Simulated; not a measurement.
## Si: single-point calculation

The run: single-point calculation of Si (slab, 6 atoms in the cell). Method and program: DFT PBE+D3(BJ), scalar-relativistic, plane waves, PAW, no spin polarisation.

The structure derives from an entry of the Crystallography Open Database. It belongs to a series of runs on one base structure; here: the substrate alone at its places in the stack. Figures and captions count atoms from 1; the log counts them from 0 in places.

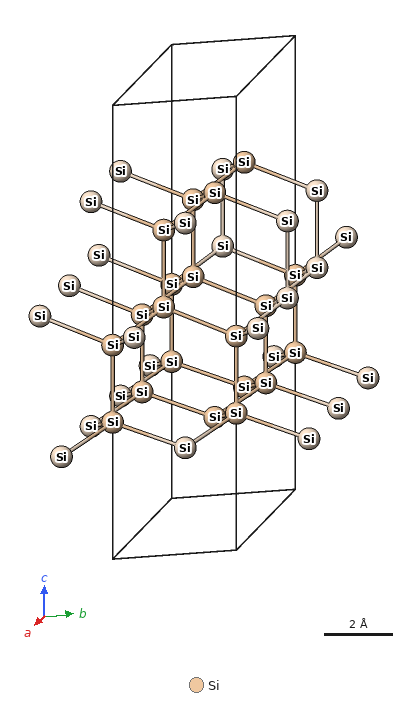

*The input geometry (ball-and-stick view of the 2 × 1 repeat of the cell, with the vacuum cut short, seen slightly off an axis; neighbours outside the cell are drawn fainter). An atom can appear more than once, as a periodic image.*

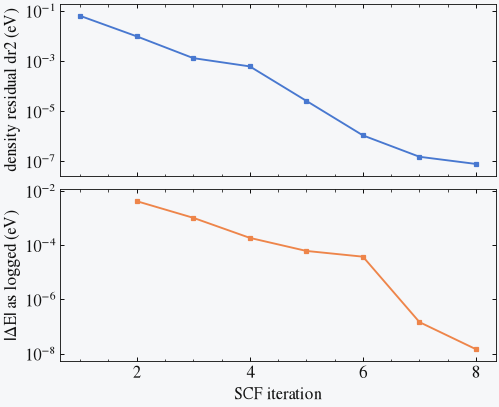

*Convergence of the self-consistent field: density residual dr2 and size of the energy change against the SCF iteration.*

The residual falls at every step.

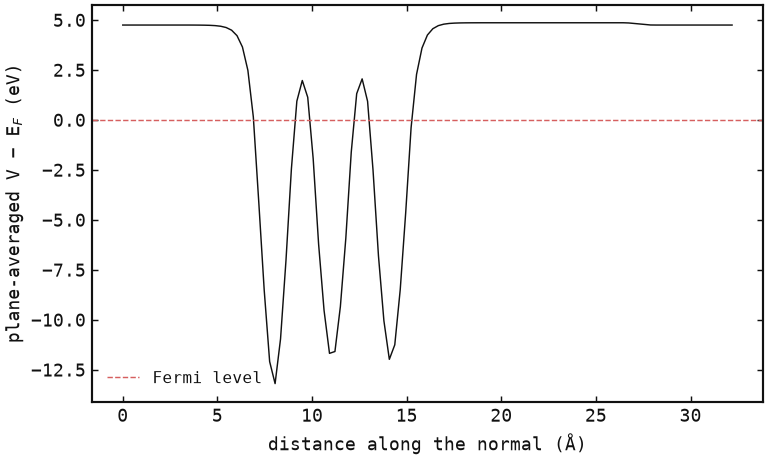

*Plane average of the electrostatic potential energy of an electron across the cell, from the Fermi level.*

The vacuum level lies 4.86 eV above the Fermi level on the upper side and 4.74 eV on the lower.

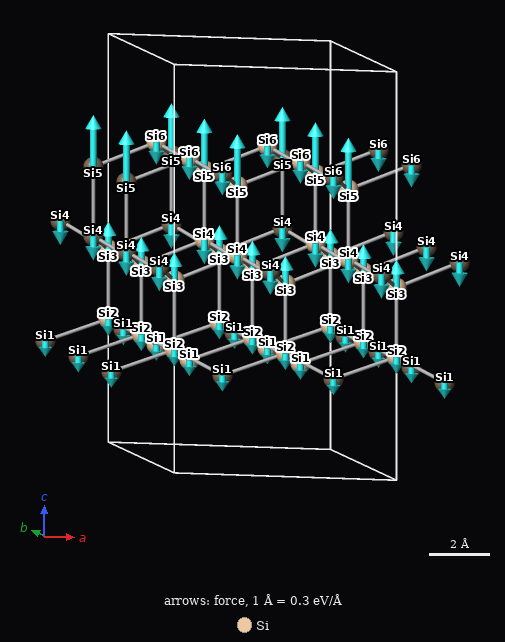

*Forces on the atoms as teal arrows (ball-and-stick view of the 2 × 2 repeat of the cell, with the vacuum cut short, seen slightly off an axis; neighbours outside the cell are drawn fainter; atoms are numbered from 1 in the order of the input).*

The largest act on Si5 (0.53 eV/Å); Si3 (0.29 eV/Å); Si4 (0.25 eV/Å); Si6 (0.23 eV/Å), among others. The geometry is not a stationary point of this energy.

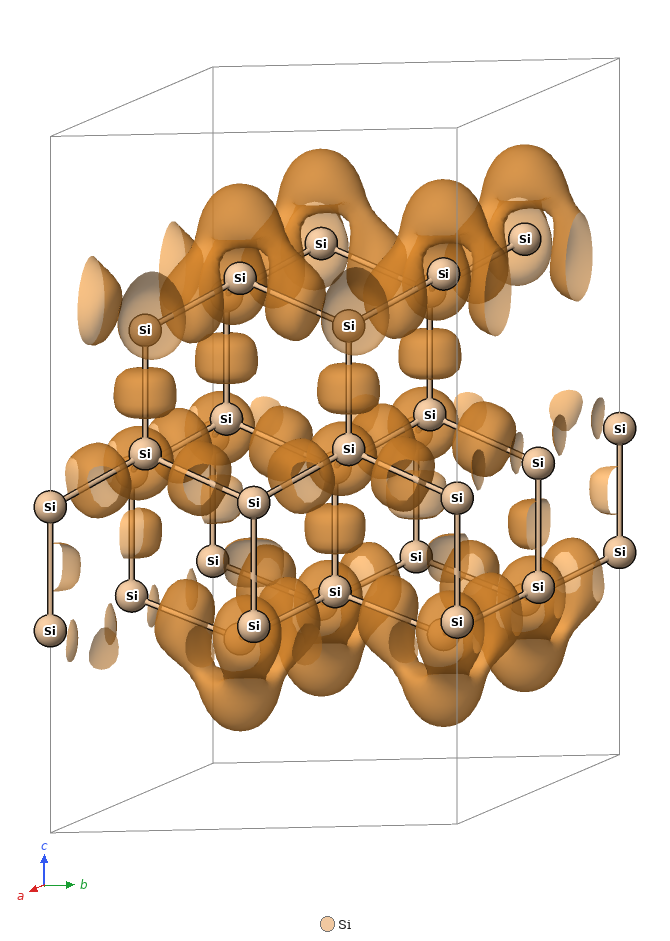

*Isosurface of the ELF at 0.8 (orange), seen slightly off an axis. Core shells and regions of very low density are left out. Sticks mark near contacts.*

Profiles from the grid: Si–Si (2.31 Å): the ELF peaks at about 0.95 between the atoms, which marks a shared electron pair. The fields are those of the smooth PAW valence density.

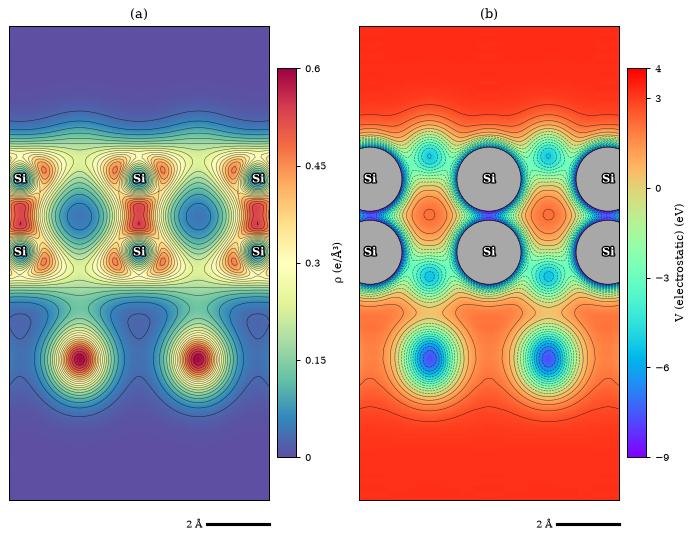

*(a) valence electron density; (b) electrostatic potential (local pseudopotential plus Hartree) felt by an electron on the (010) plane of the calculation cell, a cut from vacuum to vacuum. Grey discs, where drawn, cover atomic cores.*

Si–Si (2.35 Å): the density is about 0.53 e/Å³ at the midpoint, a local maximum along the line. The density dies away to nearly zero in the vacuum.

The input and output of the run follow.

### Input file
```yaml
crystal:
  lattice:
    - [3.8335938617, 0.0, 0.0]
    - [-1.9167969308, 3.319989672, 0.0]
    - [0.0, 0.0, 32.3350377818]
  atoms:
    - { symbol: Si, position: [0.3335091485, 0.6664908515, 0.237037971] }
    - { symbol: Si, position: [0.000175519, -0.000175519, 0.2571639193] }
    - { symbol: Si, position: [0.0001873907, -0.0001873907, 0.3301192259] }
    - { symbol: Si, position: [0.6668545277, 0.3331454723, 0.3537041171] }
    - { symbol: Si, position: [0.6668534781, 0.3331465219, 0.4264592505] }
    - { symbol: Si, position: [0.3335201135, 0.6664798865, 0.4493911853] }
basis:
  ecutwfc: 420
kpoints:
  mp_grid: { grid: [9, 9, 1] }
hamiltonian:
  xc: pbe
  dispersion: d3bj
scf:
  occupations: { method: gaussian, width: 0.1 }
output:
  forces: true
  stress: true
  eigenvalues: true
  write_density: true
  write_potential: true
  elf: true
  volumetric_format: npy
efield:
  axis: 3
  dipole_correction: true
  ramp_width: 0.04
```

Launched with:
```bash
dft run input.yaml --threads 4 --pin off --max-ram 10240MiB --backend cpu --events-out ev --progress --plain --runs-dir out
```

### The program's output
```
Warning: at least one further symmetry operation maps every atom of the structure, as the run holds it, onto an atom to within 2.35e-5 (fractional), and is not used: no operation is sought that the atoms, as the run holds them, miss by more than 2.00e-5, twice crystal.symmetry.tolerance (1.0e-5). The run uses 2 unitary operations. The run imposes no operation that its atoms and lattice do not hold. Figures that only the operations left out would make equal are not made equal, and some can differ by far more than the structure misses those operations by: interpolated phonon frequencies and what the tetrahedron methods give by atom among them (crystal.symmetry.tolerance lists what is known). If the more symmetric structure is meant (of a frozen-density pass: in the run whose state it reads), write the positions to more decimals or symmetrise them. If the atoms are displaced on purpose, the operation is rightly left out
Engine: dft, x86_64-unknown-linux-gnu
Pseudopotentials: kind: paw
Pseudopotential: Si, paw, valence charge 4, recommended cutoff 420 eV (normal), Si.paw
Functional definition: PBE
  parameter kappa = 0.804
  parameter beta = 0.06672455060314922
  exchange = pbe_x(kappa = kappa, mu = beta*pi^2/3)
  correlation = pbe_c(beta = beta)
Crystal: 6 atoms, lattice volume = 411.544 Å³
Basis set: ecut = 420 eV, 8053 PW (Γ), exchange–correlation on 54×54×450 points (8 copies of the dense FFT grid, shifted against one another)
Bands: 18, of which v1, the nominal top of the filled ones, is band 12 counted from 1 (11 counted from 0)
Symmetry: 2 space group operations
Space group: Cm (ITA 8), of the structure as read, at distance tolerance 7.4e-5 Å
k-points: 25 of 81 (time reversal used)
Non-local potential: Si, projectors of the file, l = 0: 2, l = 1: 2, l = 2: 2
PAW form: soft (Blöchl's): semilocal exchange-correlation on the pseudo side does not see the compensation charge
PAW one-centre angular grid: Si, 110 points (default); XC on 64 Gauss nodes
Initial density: superposition of atomic densities (neutral atoms: chi_scale 0, normalization atom), corrected by the library's trained network
Initial wavefunctions: pseudopotential atomic-orbital guess
Functional: x = pbe(κ = 0.804, μ = 0.2195149727645171), c = pbe(β = 0.06672455060314922)
SCF iter   1: F=—  HF=-3814.086198 eV  |F-HF|=—  |Δ(HF+E_count)|=         —  Δρ=1.82e-3  dr2=6.22e-2  ethr=1.77e-3  p=-0.011 e·Å  D=-4.88e-3 V/Å  ΔV_dip=0.16 eV  dr2_dipole=1.45e-2  V_vac-E_F(+/−)=4.91/4.75 eV  ⟨swp⟩=10.0  Hψ=3701  notcnv=0
efield: sawtooth ramp at fractional position 0.8232 (placed from the atoms, in the widest stretch of the axis that holds none; the zero of the levels goes with the place), width 0.0400; the density the first Hamiltonian is built on has a dipole p = -0.011 e·Å; the dipole correction subtracts the counter field D = -4.88e-3 V/Å, which shifts the + side's vacuum level by +0.16 eV against the − side's; the planar-averaged density in the ramp window peaks in size at 3.0e-7 e/Å³
preconditioner: auto → LDOS  [metal: Δε(μ)=0.036 eV  Ē_g=7.461 eV  σ=0.100 eV  W_gap=0.20  n_scr=16 (ndim 8)  ℏωp=9.0 eV  f_vac=0.645  D(μ)=4.79/eV (n_scr^D=14)  β→1.0]
SCF iter   2: F=—  HF=-3814.082048 eV  |F-HF|=—  |Δ(HF+E_count)|=   4.15e-3  Δρ=8.56e-4  dr2=9.51e-3  ethr=2.59e-4  p=-0.008 e·Å  D=-3.49e-3 V/Å  ΔV_dip=0.11 eV  dr2_dipole=6.21e-4  V_vac-E_F(+/−)=4.90/4.79 eV  ⟨swp⟩=2.2  Hψ=932  notcnv=0  defer=3
SCF iter   3: F=—  HF=-3814.081034 eV  |F-HF|=—  |Δ(HF+E_count)|=   1.01e-3  Δρ=2.60e-4  dr2=1.29e-3  ethr=3.96e-5  p=-0.008 e·Å  D=-3.47e-3 V/Å  ΔV_dip=0.11 eV  dr2_dipole=2.96e-5  V_vac-E_F(+/−)=4.89/4.78 eV  ⟨swp⟩=2.4  Hψ=720  notcnv=0  defer=3
SCF iter   4: F=—  HF=-3814.080850 eV  |F-HF|=—  |Δ(HF+E_count)|=   1.84e-4  Δρ=1.17e-4  dr2=6.04e-4  ethr=5.36e-6  p=-0.008 e·Å  D=-3.47e-3 V/Å  ΔV_dip=0.11 eV  dr2_dipole=5.51e-5  V_vac-E_F(+/−)=4.88/4.76 eV  ⟨swp⟩=2.1  Hψ=686  notcnv=0  defer=3
SCF iter   5: F=—  HF=-3814.080790 eV  |F-HF|=—  |Δ(HF+E_count)|=   6.07e-5  Δρ=3.19e-5  dr2=2.56e-5  ethr=2.52e-6  p=-0.008 e·Å  D=-3.41e-3 V/Å  ΔV_dip=0.11 eV  dr2_dipole=1.44e-7  V_vac-E_F(+/−)=4.86/4.75 eV  ⟨swp⟩=2.0  Hψ=448  notcnv=0  defer=3
SCF iter   6: F=—  HF=-3814.080827 eV  |F-HF|=—  |Δ(HF+E_count)|=   3.73e-5  Δρ=1.04e-5  dr2=1.08e-6  ethr=1.07e-7  p=-0.008 e·Å  D=-3.39e-3 V/Å  ΔV_dip=0.11 eV  dr2_dipole=6.77e-8  V_vac-E_F(+/−)=4.85/4.75 eV  ⟨swp⟩=2.6  Hψ=702  notcnv=0  defer=3
SCF iter   7: F=—  HF=-3814.080827 eV  |F-HF|=—  |Δ(HF+E_count)|=   1.44e-7  Δρ=3.30e-6  dr2=1.52e-7  ethr=4.49e-9  p=-0.008 e·Å  D=-3.38e-3 V/Å  ΔV_dip=0.11 eV  dr2_dipole=3.68e-9  V_vac-E_F(+/−)=4.85/4.75 eV  ⟨swp⟩=2.4  Hψ=718  notcnv=0  defer=1
SCF iter   8: F=-3814.080827 eV  HF=-3814.080827 eV  |F-HF|=8.10e-8  |Δ(HF+E_count)|=   1.44e-8  Δρ=1.57e-6  dr2=7.87e-8  ethr=4.17e-10  p=-0.008 e·Å  D=-3.37e-3 V/Å  ΔV_dip=0.11 eV  dr2_dipole=2.25e-8  V_vac-E_F(+/−)=4.85/4.75 eV  ⟨swp⟩=19.2  Hψ=4353  notcnv=0
SCF 1 converged in 8 iterations: F = -3814.080827 eV  dr2 = 7.87e-8
  greatest PAW one-centre occupation: 0.662 electrons in one spin orbital (limit 2), on the Si atom at site 5 (counted from 0), in its partial waves of l = 0
WARN: The input density's exchange-correlation potential varies sharply where the density is thin. Do not read a vacuum level from v_tot or v_xc, or from such a field of the output density. On a cell that repeats whose density bears no net charge and no dipole along the vacuum's axis use v_es (v_loc + v_h of the components); under efield.dipole_correction with no amplitude use v_es + v_field, which holds any external_charges[].barrier, or the levels of the report's work_function block, which leave it out; under a non-zero efield.amplitude the vacuum is tilted and has no level; on a cell that repeats and bears such a dipole with no correction it is tilted too, and efield.dipole_correction with no amplitude gives each side of its ramp a level where efield: is served; in a cell that repeats whose density bears a net charge (total_charge, or a fill off its count) it is curved and has none; of a slab under crystal.periodic whose density bears no net charge use v_es, which has a level on each side, short of where the two are joined; of another it falls or rises all the way out and has none; of a slab beside external_charges read slab_vacuum_level instead, which it has where they leave it neutral. The grid or the basis barely resolves most such structure, and the values can differ between equally converged runs; as a rule a tighter scf.convergence.dr2_threshold does not remove it. Where the density itself ripples (under the LDA too) a higher basis.ecutwfc lessens it. The files hold the spikes' plane waves up to the density's cutoff. Files: v_tot and the like, and their columns of v_z.tsv (output.write_potential); v_xc and the like, and their columns of v_comp_z.tsv (output.write_potential_components); where files of the output density stand in their place, no point of their own thin density is over the threshold below, and this is of outcome.potential() and, of a run that writes arrays (npy), the arrays of these names. Measured: with its Gaussian average of σ = 0.25 Å subtracted twice, the exchange-correlation potential is over 0.1 eV at 2 of the grid points where the equally averaged density (valence and model cores) is under 1e-3 e/Å³, and 0.109 eV at the most among them, at an averaged density of 9.1e-8 e/Å³. See output.write_potential in the manual, Limitations
SCF converged after 8 iterations
Free energy (F): -3814.080827 eV
Harris-Foulkes:  -3814.080827 eV  (|F-HF|=8.10e-8)
Internal energy: -3814.057010 eV  (E = F + TS)
E sigma→0 (E₀):  -3814.068919 eV
Entropy (-TS):   -0.023817 eV (-3.969 meV/atom)
Fermi energy:    -1.581187 eV
Dipole field:    D = -0.003512 V/Å  (p = -0.007989 e·Å, saw-weighted, corrected)
Work function:   Φ+ = 4.8572 eV   Φ− = 4.7437 eV
Levels:          The Fermi level and band energies are counted from a zero that moves with the ramp; work functions are not
--- Per-component energies (eV) ---
  E_band       = -155.587111
  E_kinetic    = 239.633539
  E_local      = -11622.002811  (includes V_loc(G=0)·N_el)
  E_nonlocal   = 156.929417
  E_hartree    = 5681.047236
  E_xc         = -329.421970
  E_vxc        = -277.946784  (∫ρ·V_xc dr)
  E_paw        = -3076.152167  (= ΣΔE_a)
  E_vpaw       = -14.292156  (= ΣTr[D̂ρ^β])
  E_aug_tail   = 0.000037  (compensation charges beyond the density's cutoff)
  E_efield     = 0.000014  (sawtooth field / dipole correction)
  E_vefield    = -0.002431  (∫n·V_field dr)
  E_ewald      = 5137.565249
  E_disp       = -1.655555  (pairwise vdW)
  E_smearing   = -0.023817  (= −TS)
  E_closure    = -0.000000  (closes the sum)
  Σ components = -3814.080827   (vs F -3814.080827, Δ=0.00e0)
--- Forces (eV/Å), atoms counted from 1 ---
  atom   1  Si    -0.00002542     0.00001468    -0.16540508
  atom   2  Si     0.00003185    -0.00001839    -0.17026809
  atom   3  Si     0.00002991    -0.00001727     0.28579643
  atom   4  Si    -0.00003524     0.00002035    -0.24999139
  atom   5  Si     0.00000132    -0.00000076     0.52953346
  atom   6  Si    -0.00000225     0.00000130    -0.22961024
  max |Σ_I F_I| component: 5.51e-5 eV/Å
--- Stress (GPa, compression-positive) ---
        0.044930      -0.000010      -0.000013
       -0.000010       0.044919       0.000007
       -0.000013       0.000007       0.572544
  P = ⅓ Tr σ = 0.2208 GPa (2.208 kbar)
--- Band table (eV; the first three rows and the last of 25) ---
  k-point 0: bands = ["-13.4197", "-12.6171", "-11.6306", "-7.5064", "-5.1715", "-2.7773", "-2.7773", "-2.3405", "-2.3405", "-2.1363", "-1.8280", "-1.8280", "-0.6447", "0.0638", "0.9363", "1.2618", "1.3854", "1.3855"]
  k-point 1: bands = ["-13.2756", "-12.4737", "-11.4860", "-7.4433", "-5.1555", "-3.8157", "-3.3032", "-3.0914", "-2.8394", "-2.5851", "-2.0123", "-1.9565", "-0.6636", "0.6616", "1.0798", "1.3207", "1.7083", "1.8649"]
  k-point 2: bands = ["-12.8500", "-12.0519", "-11.0605", "-7.4163", "-5.7629", "-5.0667", "-4.7149", "-4.0446", "-3.6458", "-3.0823", "-2.4427", "-1.7507", "-1.1349", "0.1869", "0.7770", "1.1183", "2.2729", "2.4154"]
  k-point 24: bands = ["-11.3793", "-10.7286", "-9.8106", "-8.7023", "-8.3654", "-7.6991", "-4.9553", "-4.3409", "-4.1995", "-3.7467", "-3.0680", "-2.1576", "-1.3813", "-0.6765", "-0.0026", "0.6656", "0.8785", "2.3129"]
```

### Summary

| quantity | value |
| --- | --- |
| outcome | converged |
| electrons treated | 24 |
| free energy | −3814.0808 eV |
| work function, top face | 4.86 eV |
| work function, bottom face | 4.74 eV |
| Fermi energy | −1.581 eV |
| gap on the k-point mesh | none (metallic) |
| work function (upper face) | 4.86 eV |
| largest force (length of the vector) | 0.530 eV/Å |
| hardware | 4 threads of Intel Xeon @ 2.50GHz (Skylake/Cascade Lake), 192 GiB of memory available, shared host |
| wall time | 11 s (CPU time 39 s) |
| peak memory | 0.76 GiB |

### Remarks

Notes on the run: the exchange-correlation potential is rough where the density is thin.
